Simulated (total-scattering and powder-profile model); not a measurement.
# A simulated diffractometer scan of Ba₂SiO₄

Ba₂SiO₄ in the orthorhombic space group Pnma, with a = 7.513 Å, b = 5.772 Å and c = 10.225 Å. The scan is simulated, not measured: kinematic lines for X-rays of 0.4592 Å, an instrument's peak width, crystallites of 40 nm and a microstrain of 0.05 %, a background and counting noise; each point is the mean of three steps.

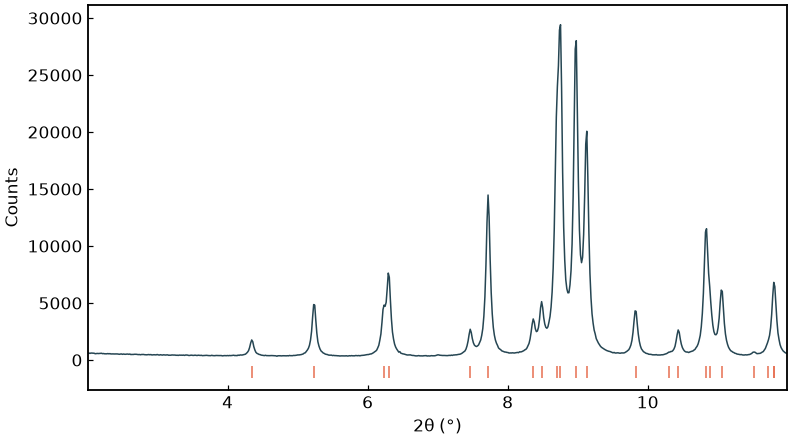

The ticks mark the lines that reach 0.4 % of the strongest. Of the 19 that reach 3 % of the strongest, 15 form maxima of their own and four merge with neighbours. The highest peak, at 8.75°, is made mainly by two lines that merge: (211) and (202).
